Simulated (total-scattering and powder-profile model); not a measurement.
# CsPb₂Cl₅ on a powder diffractometer, simulated

CsPb₂Cl₅ (space group I4/mcm, No. 140), a = 8.107 Å and c = 14.698 Å. The scan is simulated, not measured: kinematic lines for Cu Kα₁ and Kα₂ radiation, an instrument's peak width, crystallites of 100 nm and a microstrain of 0.05 %, a background and counting noise; each point is the mean of three steps.

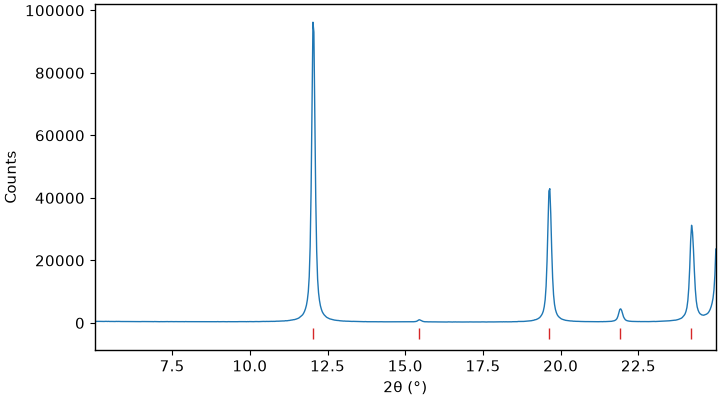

The ticks mark the lines that reach 0.4 % of the strongest; all four that reach 3 % of the strongest form maxima of their own. The highest peak, at 12.04°, is (002) with d = 7.349 Å. Kα₂ sets a second peak of half the height beside each line, 0.06° higher for (004) at 24.2°, where a line is 0.13° wide, so that the two merge.
